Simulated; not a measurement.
# Ca₃MnN₃: which moments are parallel?

Ca₃MnN₃ (space group Cmcm, No. 63). Collinear spins, LDA+U. Red arrows stand for moments up, blue ones for moments down; the arrows' direction in space is only a way to draw them. Other atoms are drawn small. Thin lines mark a cell that repeats in the calculation.

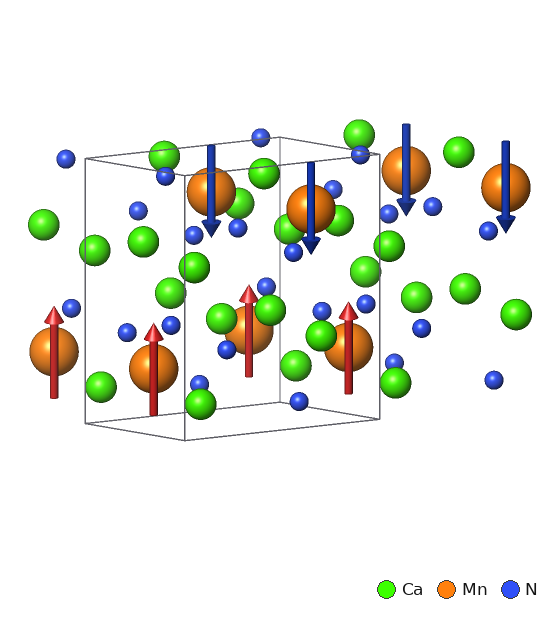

The Mn atoms carry 1.66 μB each, as the program attributes them to the atoms. Counted once each, as many moments point up as down, so the order is antiferromagnetic; the picture shows some atoms more than once. Seen from any one Mn atom, both Mn at 4.79 Å are antiparallel; all four Mn at 4.99 Å are antiparallel; both Mn at 5.02 Å are parallel. Whether this order is the lowest in energy takes runs of other orders to tell.

Measured cost: 41 s on 4 threads of Arm Neoverse V1, shared host (SCF, LDA+U, spin-polarised, Ca3MnN3, 14 atoms, k-mesh 4×4×6, cutoff 420 eV).
